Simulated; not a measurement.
**V_Th (−2) in a 80-atom cell of ThCl4 (I4_1/amd)**

One charge state (−2) of a vacancy in ThCl4 (I4_1/amd), run in a cell of 80 host atoms with 1 Th taken out.

Calculated with an electronic-structure code; plane-wave PAW DFT, PBEsol; relaxation and single points of a defect supercell at fixed charge in a uniform background.

## 1. The structure

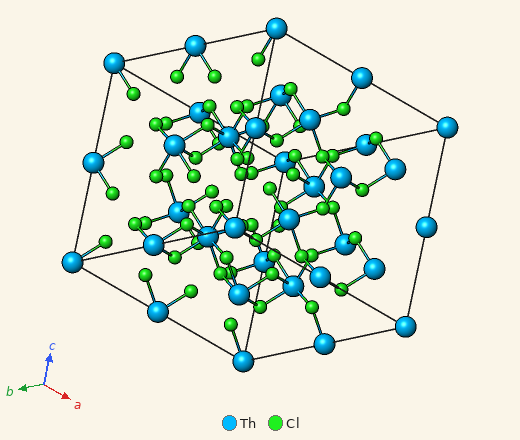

Start, viewed from a free direction; thorium blue, chlorine green. Bonds to atoms that aren't drawn are left out. Some periodic images of atoms are drawn too.

The cell holds 79 atoms: 15 Th and 64 Cl. Cell: a = 14.105 Å, b = 14.105 Å, c = 14.105 Å, α = 106.4°, β = 106.4°, γ = 115.8°. It derives from ThCl4 (space group I4_1/amd). Nearest the centre at fractional (0.500, 0.500, 0.500): Cl74 at 2.71 Å, Cl9 at 2.71 Å, Cl48 at 2.71 Å, Cl53 at 2.71 Å, Cl10 at 2.89 Å, Cl75 at 2.89 Å, Cl14 at 2.89 Å, Cl67 at 2.89 Å. The cell carries charge −2.

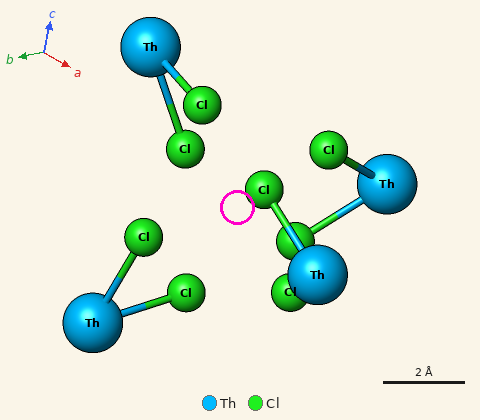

The atoms within 5 Å of the centre. A ring marks the centre wherever it is empty.

Structure file:

```xyz
79
Lattice="-8.4479 8.4479 7.4973 8.4479 -8.4479 7.4973 8.4479 8.4479 -7.4973" Properties=species:S:1:pos:R:3 pbc="T T T"
Th    0.0000    4.2239    1.8743
Th    0.0000    0.0000    0.0000
Cl    4.2239   -1.5671    3.2005
Cl    1.5671    0.0000    5.0748
Cl    2.6568    0.0000    0.5482
Cl    0.0000    1.5671    2.4225
Cl    4.2239    2.6568   -1.3261
Cl    5.7911    0.0000    0.5482
Cl    4.2239    1.5671    3.2005
Cl    2.6568    4.2239    1.3261
Th    4.2239    8.4479   -1.8743
Th    4.2239    4.2239   -3.7487
Cl    8.4479    2.6568   -0.5482
Cl    5.7911    4.2239    1.3261
Cl    6.8807    4.2239   -3.2005
Cl    4.2239    5.7911   -1.3261
Cl    8.4479    6.8807   -5.0748
Cl   10.0150    4.2239   -3.2005
Cl    8.4479    5.7911   -0.5482
Cl    6.8807    8.4479   -2.4225
Th    4.2239    0.0000    5.6230
Th    4.2239   -4.2239    3.7487
Cl    8.4479   -5.7911    6.9491
Cl    5.7911   -4.2239    8.8235
Cl    6.8807   -4.2239    4.2969
Cl    4.2239   -2.6568    6.1712
Cl    8.4479   -1.5671    2.4225
Cl   10.0150   -4.2239    4.2969
Cl    8.4479   -2.6568    6.9491
Cl    6.8807    0.0000    5.0748
Th    8.4479    4.2239    1.8743
Th    8.4479    0.0000    0.0000
Cl   12.6718   -1.5671    3.2005
Cl   10.0150    0.0000    5.0748
Cl   11.1046    0.0000    0.5482
Cl    8.4479    1.5671    2.4225
Cl   12.6718    2.6568   -1.3261
Cl   14.2389    0.0000    0.5482
Cl   12.6718    1.5671    3.2005
Cl   11.1046    4.2239    1.3261
Th   -4.2239    8.4479    5.6230
Th   -4.2239    4.2239    3.7487
Cl    0.0000    2.6568    6.9491
Cl   -2.6568    4.2239    8.8235
Cl   -1.5671    4.2239    4.2969
Cl   -4.2239    5.7911    6.1712
Cl    0.0000    6.8807    2.4225
Cl    1.5671    4.2239    4.2969
Cl    0.0000    5.7911    6.9491
Cl   -1.5671    8.4479    5.0748
Th    0.0000   12.6718    1.8743
Th    0.0000    8.4479    0.0000
Cl    4.2239    6.8807    3.2005
Cl    1.5671    8.4479    5.0748
Cl    2.6568    8.4479    0.5482
Cl    0.0000   10.0150    2.4225
Cl    4.2239   11.1046   -1.3261
Cl    5.7911    8.4479    0.5482
Cl    4.2239   10.0150    3.2005
Cl    2.6568   12.6718    1.3261
Th    0.0000    4.2239    9.3717
Th    0.0000    0.0000    7.4973
Cl    4.2239   -1.5671   10.6978
Cl    1.5671    0.0000   12.5721
Cl    2.6568    0.0000    8.0455
Cl    0.0000    1.5671    9.9199
Cl    4.2239    2.6568    6.1712
Cl    5.7911    0.0000    8.0455
Cl    4.2239    1.5671   10.6978
Cl    2.6568    4.2239    8.8235
Th    4.2239    8.4479    5.6230
Cl    8.4479    2.6568    6.9491
Cl    5.7911    4.2239    8.8235
Cl    6.8807    4.2239    4.2969
Cl    4.2239    5.7911    6.1712
Cl    8.4479    6.8807    2.4225
Cl   10.0150    4.2239    4.2969
Cl    8.4479    5.7911    6.9491
Cl    6.8807    8.4479    5.0748
```

Known beforehand: the electronic dielectric constant, (4.05, 4.05, 3.65), and the static one, (11.69, 11.69, 6.61), computed on the host (DFPT, PBEsol).

The cell's shortest repeat is 14.1 Å.

Spin is on, and the cell's moment is fixed at 2 μB.

## 2. Geometry, PBEsol

Each atom starts 0.05 Å or so off its site in a random direction: a symmetric start keeps its symmetry, and would miss off-centre moves and Jahn–Teller distortions. Forces are taken at the zone centre alone. The cell holds 2 electrons more than the neutral one, with a uniform background that keeps it neutral on the whole. The moment is locked at 2 μB to get this spin state; other moments, where tried, are runs of their own.

A first try with fixed occupations did not converge (182 cycles in all, 3.6 min). This run has a Fermi–Dirac width of 0.01 eV.

File qm2_M2.relax_smeared/input.yaml:

```yaml
crystal:
  lattice:
    - [-4.22392626, 4.22392626, 3.74866518]
    - [4.22392626, -4.22392626, 3.74866518]
    - [4.22392626, 4.22392626, -3.74866518]
  atoms:
    - { symbol: Th, position: [0.75, 0.25, 0.5] }
    - { symbol: Th, position: [0.0, 0.0, 0.0] }
    - { symbol: Cl, position: [0.241373, 0.92688, 0.314493] }
    - { symbol: Cl, position: [0.67688, 0.862387, 0.185507] }
    - { symbol: Cl, position: [0.07312, 0.387613, 0.314493] }
    - { symbol: Cl, position: [0.508627, 0.32312, 0.185507] }
    - { symbol: Cl, position: [0.137613, 0.32312, 0.814493] }
    - { symbol: Cl, position: [0.07312, 0.758627, 0.685507] }
    - { symbol: Cl, position: [0.612387, 0.92688, 0.685507] }
    - { symbol: Cl, position: [0.67688, 0.491373, 0.814493] }
  supercell: [2, 2, 2]
  defects: [{ vacancy: 71 }]
total_charge: -2
basis:
  ecutwfc: 420
  xc_grid: 2
hamiltonian:
  xc: pbesol
  pseudopotentials: { kind: paw, paw: { folder: soft_1 }, xc_functional: pbe }
kpoints:
  mp_grid: { grid: [1, 1, 1] }
magnetization:
  spin_polarized: true
  initial_magnetization: 2
  spin_locking: { lock_magnetization: hard }
scf:
  occupations: { method: fermi_dirac, width: 0.01 }
  max_iter: 100
output:
  forces: true
  charged_corrections:
    epsilon: [4.05, 4.05, 3.65]
    static_epsilon: [11.69, 11.69, 6.61]
    defect_position: [0.5, 0.5, 0.5]
relax:
  f_tol: 0.02
  max_steps: 60
  random_displacement: { amplitude: 0.05, seed: 8689 }
checkpoint:
  write: "../qm2_M2.relax_smeared.run"
  compress: false
  write_wavefunctions: true
  write_every: 100000
```

On the command line:

```sh
> dft run input.yaml --threads 8 --pin off --max-ram 17899MiB --backend cpu --events-out ev --progress --plain --runs-dir out
```

Numbers of over 12 decimals in the logs are rounded to 6 here.

What it wrote:

```text
[... repeated set-up lines and file paths are left out, and long positions are rounded to six places ...]
Warning: where an SCF of this run starts from atoms to list the orders of its open shells, Th (sites 0, 1, 10, 11, 20, 21, 30, 31, 40, 41, 50, 51, 60, 61, 70, from 0) starts with 0.34 μB on its 5f shell, in the place of the 0.03 μB that the deck gives it: an [...]
Engine: dft, aarch64-unknown-linux-gnu
Pseudopotentials: kind: paw
Pseudopotential: Th, paw, valence charge 12, recommended cutoff 420 eV (normal), soft_1/Th.paw
Pseudopotential: Cl, paw, valence charge 7, recommended cutoff 420 eV (normal), soft_1/Cl.paw
Functional definition: PBEsol
  exchange = pbesol_x
  correlation = pbesol_c
Crystal: 79 atoms, lattice volume = 2140.224 Å³
Basis set: ecut = 420 eV, 41909 PW (Γ), exchange–correlation on 192×192×192 points (8 copies of the dense FFT grid, shifted against one another)
Bands: 395, of which v1, the nominal top of the filled ones, is band 315 counted from 1 (314 counted from 0)
Symmetry: 1 space group operations
k-points: 1
Non-local potential: Th, projectors of the file, l = 0: 3, l = 1: 2, l = 2: 2, l = 3: 3
Non-local potential: Cl, projectors of the file, l = 0: 2, l = 1: 2, l = 2: 1
PAW form: soft (Blöchl's): semilocal exchange-correlation on the pseudo side does not see the compensation charge
PAW frozen core: Th, regenerated for the run's functional, and the local potential with it (the file was generated under x = pbe(κ = 0.804, μ = 0.219515), c = pbe(β = 0.066725))
PAW frozen core: Cl, regenerated for the run's functional, and the local potential with it (the file was generated under x = pbe(κ = 0.804, μ = 0.219515), c = pbe(β = 0.066725))
PAW one-centre angular grid: Th, 590 points (default); XC on 64 Gauss nodes
PAW one-centre angular grid: Cl, 110 points (default); XC on 64 Gauss nodes
Initial density: superposition of atomic densities (chi_scale 0.1, normalization cell, long waves kept (reshape's long-wave potential 0.33 eV rms))
Starting moments: Σ|m| = 2 μB on 79 of 79 sites
Initial wavefunctions: pseudopotential atomic-orbital guess
Functional: x = pbesol(κ = 0.804, μ = 0.123457), c = pbesol(β = 0.046)
SCF iter   1: F=—  HF=-263963.533025 eV  |F-HF|=—  |Δ(HF+E_count)|=         —  Δρ=2.28e-2 (↑1.77e-2 ↓2.28e-2)  dr2=1.03e2  dr2_m=7.70e-1  M=2.000 μB ∫|m|=2.353 μB  β_m=0.30  ethr=3.10e-3  ⟨swp⟩=6.0  Hψ=2924  notcnv=0
preconditioner: auto → Resta (q_TF=auto, 2.225 Å⁻¹)  ε∞=4.5  [insulator: Δε(μ)=0.107 eV  Ē_g=10.534 eV  σ=0.010 eV  W_gap=0.51  n_scr=364 (ndim 8)  ℏωp=19.7 eV  f_vac=0.017  D(μ)=61.78/eV (n_scr^D=424)  ε∞_Penn≈4.5]
spin=Collinear: Resta preconditioning applied to the charge; magnetization (m = ρ↑ − ρ↓) channel mixes plain (no charge-response kernel on spin).
SCF iter   2: F=—  HF=-263960.193166 eV  |F-HF|=—  |Δ(HF+E_count)|=    3.34e0  Δρ=1.24e-2 (↑9.98e-3 ↓1.24e-2)  dr2=2.32e1  dr2_m=4.65e-1  M=2.000 μB ∫|m|=2.193 μB  β_m=0.42  ethr=3.10e-3  ⟨swp⟩=3.0  Hψ=1448  notcnv=0  defer=94
SCF iter   3: F=—  HF=-263962.100583 eV  |F-HF|=—  |Δ(HF+E_count)|=    1.91e0  Δρ=4.61e-3 (↑3.91e-3 ↓4.61e-3)  dr2=2.10e0  dr2_m=8.72e-2  M=2.000 μB ∫|m|=2.191 μB  β_m=0.51  ethr=3.10e-3  ⟨swp⟩=3.5  Hψ=1373  notcnv=0  defer=96
SCF iter   4: F=—  HF=-263964.858128 eV  |F-HF|=—  |Δ(HF+E_count)|=    2.76e0  Δρ=1.70e-3 (↑1.70e-3 ↓1.66e-3)  dr2=2.71e-1  dr2_m=6.54e-3  M=2.000 μB ∫|m|=2.163 μB  β_m=0.72  ethr=3.33e-4  ⟨swp⟩=5.0  Hψ=1355  notcnv=0  defer=103
SCF iter   5: F=—  HF=-263965.342967 eV  |F-HF|=—  |Δ(HF+E_count)|=         —  Δρ=4.17e-4 (↑3.92e-4 ↓4.17e-4)  dr2=2.25e-2  dr2_m=1.78e-4  M=2.000 μB ∫|m|=2.186 μB  β_m=0.72  ethr=4.30e-5  ⟨swp⟩=4.5  Hψ=1421  notcnv=0  defer=103
SCF iter   6: F=—  HF=-263965.372313 eV  |F-HF|=—  |Δ(HF+E_count)|=   2.93e-2  Δρ=1.93e-4 (↑1.71e-4 ↓1.93e-4)  dr2=3.94e-3  dr2_m=5.72e-5  M=2.000 μB ∫|m|=2.182 μB  β_m=0.86  ethr=3.57e-6  ⟨swp⟩=5.0  Hψ=1544  notcnv=0  defer=104
SCF iter   7: F=—  HF=-263965.380737 eV  |F-HF|=—  |Δ(HF+E_count)|=   8.42e-3  Δρ=5.99e-5 (↑3.36e-5 ↓5.99e-5)  dr2=2.88e-4  dr2_m=1.26e-5  M=2.000 μB ∫|m|=2.182 μB  β_m=0.92  ethr=6.26e-7  ⟨swp⟩=3.0  Hψ=1441  notcnv=0  defer=103
SCF iter   8: F=—  HF=-263965.381081 eV  |F-HF|=—  |Δ(HF+E_count)|=   3.44e-4  Δρ=2.51e-5 (↑1.90e-5 ↓2.51e-5)  dr2=7.06e-5  dr2_m=3.39e-6  M=2.000 μB ∫|m|=2.181 μB  β_m=0.96  ethr=4.58e-8  ⟨swp⟩=2.5  Hψ=1221  notcnv=0  defer=103
SCF iter   9: F=—  HF=-263965.381118 eV  |F-HF|=—  |Δ(HF+E_count)|=   3.75e-5  Δρ=2.69e-5 (↑7.22e-6 ↓2.69e-5)  dr2=4.00e-5  dr2_m=3.52e-6  M=2.000 μB ∫|m|=2.181 μB  β_m=0.90  ethr=1.12e-8  ⟨swp⟩=2.5  Hψ=1358  notcnv=0  defer=103
SCF iter  10: F=—  HF=-263965.381133 eV  |F-HF|=—  |Δ(HF+E_count)|=   1.50e-5  Δρ=9.53e-6 (↑3.62e-6 ↓9.53e-6)  dr2=5.26e-6  dr2_m=5.00e-7  M=2.000 μB ∫|m|=2.181 μB  β_m=0.95  ethr=6.35e-9  ⟨swp⟩=2.5  Hψ=1315  notcnv=0  defer=103
SCF iter  11: F=—  HF=-263965.381134 eV  |F-HF|=—  |Δ(HF+E_count)|=   1.18e-6  Δρ=1.84e-6 (↑1.63e-6 ↓1.84e-6)  dr2=5.22e-7  dr2_m=6.70e-9  M=2.000 μB ∫|m|=2.181 μB  β_m=0.88  ethr=8.35e-10  ⟨swp⟩=2.5  Hψ=1335  notcnv=0  defer=103
SCF iter  12: F=—  HF=-263965.381135 eV  |F-HF|=—  |Δ(HF+E_count)|=   4.64e-7  Δρ=1.05e-5 (↑5.18e-7 ↓1.05e-5)  dr2=7.42e-6  dr2_m=5.39e-7  M=2.000 μB ∫|m|=2.181 μB  β_m=0.90  ethr=8.29e-11  ⟨swp⟩=1.0  Hψ=2196  notcnv=0
SCF iter  13: F=-263965.381134 eV  HF=-263965.381135 eV  |F-HF|=4.13e-7  |Δ(HF+E_count)|=   9.98e-8  Δρ=2.61e-6 (↑2.92e-7 ↓2.61e-6)  dr2=4.87e-7  dr2_m=3.22e-8  M=2.000 μB ∫|m|=2.181 μB  ethr=8.29e-11  ⟨swp⟩=2.0  Hψ=820  notcnv=0
SCF 1 converged in 13 iterations: F = -263965.381134 eV  dr2 = 4.87e-7
  greatest PAW one-centre occupation: 0.980 electrons in one spin orbital (limit 2), on the Th atom at site 41 (counted from 0), in its partial waves of l = 0
relax step   1: F+E_penalty+E_count = -263965.38113443 eV  Δ(F+E_penalty+E_count) = +0.000e0 eV  max|allowed force component| = 1.832e0 eV/Å  Δτ_max = 0.0000 Å  (13 SCF iters, dr2 threshold 1.00e-5 eV, accepted)
[... the SCF cycles and remarks between the steps are left out from here to the last step ...]
relax step   2: F+E_penalty+E_count = -263966.56854491 eV  Δ(F+E_penalty+E_count) = -1.187e0 eV  max|allowed force component| = 1.317e0 eV/Å  Δτ_max = 0.1978 Å  (10 SCF iters, dr2 threshold 1.00e-4 eV, accepted)
relax step   3: F+E_penalty+E_count = -263966.93895254 eV  Δ(F+E_penalty+E_count) = -3.704e-1 eV  max|allowed force component| = 3.609e-1 eV/Å  Δτ_max = 0.2000 Å  (16 SCF iters, dr2 threshold 1.00e-4 eV, accepted)
[...]
relax step  19: F+E_penalty+E_count = -263967.18391531 eV  Δ(F+E_penalty+E_count) = -2.786e-2 eV  max|allowed force component| = 2.218e-1 eV/Å  Δτ_max = 0.0665 Å  (9 SCF iters, accepted)
relax step  20: F+E_penalty+E_count = -263967.18827427 eV  Δ(F+E_penalty+E_count) = -4.359e-3 eV  max|allowed force component| = 8.499e-2 eV/Å  Δτ_max = 0.0524 Å  (4 SCF iters, dr2 threshold 4.92e-5 eV, accepted)
relax step  21: F+E_penalty+E_count = -263967.17232465 eV  Δ(F+E_penalty+E_count) = +1.595e-2 eV  max|allowed force component| = 3.554e-1 eV/Å  Δτ_max = 0.1266 Å  (7 SCF iters, dr2 threshold 1.06e-6 eV, rejected (line search))
relax step  22: F+E_penalty+E_count = -263967.19228342 eV  Δ(F+E_penalty+E_count) = -4.009e-3 eV  max|allowed force component| = 2.577e-2 eV/Å  Δτ_max = 0.0427 Å  (8 SCF iters, accepted)
relax step  23: F+E_penalty+E_count = -263967.19198811 eV  Δ(F+E_penalty+E_count) = +2.953e-4 eV  max|allowed force component| = 3.641e-2 eV/Å  Δτ_max = 0.0394 Å  (7 SCF iters, rejected (line search))
SCF iter   1: F=—  HF=-263967.193677 eV  |F-HF|=—  |Δ(HF+E_count)|=         —  Δρ=2.48e-4 (↑1.83e-4 ↓2.48e-4)  dr2=2.78e-3  dr2_m=1.96e-4  M=2.000 μB ∫|m|=2.157 μB  β_m=0.65  ethr=3.28e-6  ⟨swp⟩=5.0  Hψ=2634  notcnv=0  defer=88
SCF iter   2: F=—  HF=-263967.193107 eV  |F-HF|=—  |Δ(HF+E_count)|=   5.70e-4  Δρ=9.86e-5 (↑7.42e-5 ↓9.86e-5)  dr2=3.62e-4  dr2_m=4.63e-5  M=2.000 μB ∫|m|=2.156 μB  β_m=0.64  ethr=4.42e-7  ⟨swp⟩=2.0  Hψ=1358  notcnv=0  defer=88
SCF iter   3: F=—  HF=-263967.193147 eV  |F-HF|=—  |Δ(HF+E_count)|=   3.98e-5  Δρ=2.34e-5 (↑2.19e-5 ↓2.34e-5)  dr2=3.40e-5  dr2_m=3.10e-6  M=2.000 μB ∫|m|=2.156 μB  β_m=0.81  ethr=5.75e-8  ⟨swp⟩=2.5  Hψ=1311  notcnv=0  defer=88
SCF iter   4: F=—  HF=-263967.193158 eV  |F-HF|=—  |Δ(HF+E_count)|=   1.10e-5  Δρ=3.86e-6 (↑3.48e-6 ↓3.86e-6)  dr2=1.48e-6  dr2_m=2.31e-8  M=2.000 μB ∫|m|=2.156 μB  β_m=0.91  ethr=5.40e-9  ⟨swp⟩=2.5  Hψ=1342  notcnv=0  defer=88
SCF iter   5: F=—  HF=-263967.193159 eV  |F-HF|=—  |Δ(HF+E_count)|=   8.39e-7  Δρ=1.32e-6 (↑1.16e-6 ↓1.32e-6)  dr2=2.63e-7  dr2_m=2.71e-9  M=2.000 μB ∫|m|=2.156 μB  β_m=0.91  ethr=2.35e-10  ⟨swp⟩=2.0  Hψ=1392  notcnv=0  defer=88
SCF iter   6: F=—  HF=-263967.193159 eV  |F-HF|=—  |Δ(HF+E_count)|=   2.00e-7  Δρ=5.94e-7 (↑4.51e-7 ↓5.94e-7)  dr2=3.97e-8  dr2_m=1.33e-9  M=2.000 μB ∫|m|=2.156 μB  β_m=0.95  ethr=4.18e-11  ⟨swp⟩=3.0  Hψ=1412  notcnv=0  defer=88
SCF iter   7: F=-263967.193159 eV  HF=-263967.193159 eV  |F-HF|=1.46e-9  |Δ(HF+E_count)|=   2.76e-8  Δρ=2.59e-7 (↑1.95e-7 ↓2.59e-7)  dr2=7.32e-9  dr2_m=1.04e-10  M=2.000 μB ∫|m|=2.156 μB  ethr=6.31e-12  ⟨swp⟩=2.0  Hψ=2285  notcnv=0
SCF 24 converged in 7 iterations: F = -263967.193159 eV  dr2 = 7.32e-9
relax step  24: F+E_penalty+E_count = -263967.19315883 eV  Δ(F+E_penalty+E_count) = -8.754e-4 eV  max|allowed force component| = 1.754e-2 eV/Å  Δτ_max = 0.0197 Å  (7 SCF iters, accepted)
NSCF: frozen V_eff on 1 k-points
the band table was solved once a step of the walk had ended and its energy, with any forces and stress, was formed, with the checks that follow a solve (3340 applications of the Hamiltonian). They found nothing against the state; [...]
SCF converged after 7 iterations
Stability checked in part: among states of this total moment the steps that led to this state did not find it unstable. No probe was made; neither looks for a lower state of another moment (fixed_total_moment; see scf.lower_state_search)
Magnetization: 2.0000 μB (316.0000 up, 314.0000 down)
Absolute magnetization: 2.1587 μB (∫|ρ↑−ρ↓|, with the PAW one-centre terms)
Spin contamination: 0.0047 ħ² per cell (⟨S²⟩ above its minimum at these occupations)
Per-site moments (μB) at R_I (Å): [(0.000123243, 1.052160), (4.421632125256423e-5, 1.093948), (0.00104137, 1.087632), [... 76 left out ...]
Free energy (F): -263967.193159 eV
Harris-Foulkes:  -263967.193159 eV  (|F-HF|=1.46e-9)
Internal energy: -263967.193159 eV  (E = F + TS)
E sigma→0 (E₀):  -263967.193159 eV
Fermi energy:    4.570764 (↑ 5.919745, ↓ 4.567464) eV
--- Per-component energies (eV) ---
  E_band       = -2535.249608
  E_kinetic    = 13127.705179
  E_local      = -25051.318470  (includes V_loc(G=0)·N_el)
  E_nonlocal   = 4294.582498
  E_hartree    = 8076.999220
  E_xc         = -15725.220928
  E_vxc        = -10124.506326  (∫ρ·V_xc dr)
  E_paw        = -216160.006735  (= ΣΔE_a)
  E_vpaw       = -935.717387  (= ΣTr[D̂ρ^β])
  E_aug_tail   = 0.007074  (compensation charges beyond the density's cutoff)
  E_ewald      = -32537.017260
  E_core_change = 7.076262  (= ΣΔE_core)
  E_smearing   = -0.000000  (= −TS)
  E_closure    = -0.000000  (closes the sum)
  E_deformation_potential = -23.760588  (in the stress; not in F)
  Σ components = -263967.193159   (vs F -263967.193159, Δ=0.00e0)
--- Forces (eV/Å), atoms counted from 1 ---
  atom   1  Th     0.00295020    -0.00466318     0.00142939
  atom   2  Th    -0.00099738     0.00342822     0.00237143
  [... 6 atoms left out ...]
  atom   9  Cl    -0.00097918     0.00077316     0.00192503
  atom  10  Cl     0.00502643    -0.00128756     0.00063153
  [... 3 atoms left out ...]
  atom  14  Cl    -0.00336128     0.00010863    -0.00798671
  [... 6 atoms left out ...]
  atom  21  Th    -0.00215859    -0.00428276    -0.00528821
  [... 26 atoms left out ...]
  atom  48  Cl     0.00100885     0.00012168    -0.00987495
  [... 4 atoms left out ...]
  atom  53  Cl     0.00785395     0.00082220     0.00146652
  [... 13 atoms left out ...]
  atom  67  Cl    -0.00164497     0.01754397     0.00846509
  [... 3 atoms left out ...]
  atom  71  Th    -0.00541415    -0.00312156    -0.00043389
  [... 2 atoms left out ...]
  atom  74  Cl     0.00217267     0.00086422     0.00025203
  atom  75  Cl    -0.00203719     0.00153984    -0.00303637
  [... 4 atoms left out ...]
  max |Σ_I F_I| component: 3.08e-5 eV/Å
--- Charged-cell corrections in eV (Makov–Payne, q = -2.000 e, ε = [11.690, 11.690, 6.610]) ---
  F (periodic)     = -263967.193159  (uncorrected; the corrections below are reported, never added to it)
  E_corr1          = +0.667653  (monopole, q²α_M/2ε̄L, of the cell on which ε is isotropic)
  F Makov-Payne    = -263966.525506  (F + E_corr1; no measured alignment; for a localised charge, not one spread in a band: unchecked)
  no potential alignment in this run, which stands beside a crystal: run the host's input off dft write-host-input, and read the two finished runs by dft place-levels (neither reads a slab, a wire or a sheet, whose cell leaves a vacuum)
--- Band table (eV) ---
  k-point 0 ↑: bands = ["-34.3638", "-34.3370", "-34.3365", "-34.3066", [... 387 left out ...] "8.0953", "8.0991", "8.1028", "8.1189"]
  k-point 0 ↓: bands = ["-34.3635", "-34.3366", "-34.3362", "-34.3067", [... 387 left out ...] "8.0960", "8.1006", "8.1039", "8.1185"]
--- Relaxed structure (24 steps of the walk, 18 accepted, 0 SCFs on fresh bases) ---
  F+E_penalty+E_count = -263967.19315883 eV   max|allowed force component| = 1.754e-2 eV/Å
  atoms:
    - { symbol: Th, position: [0.375728, 0.133690, 0.257532] }
    - { symbol: Th, position: [0.002310, 0.000343, 0.002295] }
    [... 6 atoms left out ...]
    - { symbol: Cl, position: [0.323376, 0.480312, 0.339693] }
    - { symbol: Cl, position: [0.296694, 0.195737, 0.388248] }
    [... 3 atoms left out ...]
    - { symbol: Cl, position: [0.343119, 0.440384, 0.591811] }
    [... 6 atoms left out ...]
    - { symbol: Th, position: [0.382360, 0.624435, 0.257365] }
    [... 26 atoms left out ...]
    - { symbol: Cl, position: [0.516964, 0.360055, 0.339061] }
    [... 4 atoms left out ...]
    - { symbol: Cl, position: [0.643347, 0.487491, 0.642662] }
    [... 13 atoms left out ...]
    - { symbol: Cl, position: [0.592269, 0.693211, 0.387519] }
    [... 3 atoms left out ...]
    - { symbol: Th, position: [0.886412, 0.632837, 0.753898] }
    [... 2 atoms left out ...]
    - { symbol: Cl, position: [0.500949, 0.656148, 0.643582] }
    - { symbol: Cl, position: [0.749688, 0.653083, 0.592421] }
    [... 4 atoms left out ...]
```

Elapsed: 13 min, on 8 threads of Arm Neoverse V2, shared host; peak memory 4.7 GiB.

(Continued in part 2 of 2.)

[Logs are printed without paths, hosts, clocks, repeated set-up lines and the standing remarks that a program may print on its own settings, such as how far it seeks lower states.]

[Hosts, paths, dates, database ids (printed as entryN), source tags and the programs' standing remarks are cut or masked in the printed files.]

[A defect's name tells the site on which it was built; relaxed atoms can leave that site.]

[For some hosts the program warned that the k-mesh of the response run may be too coarse for force constants and the static dielectric constant; such warnings are not shown here.]
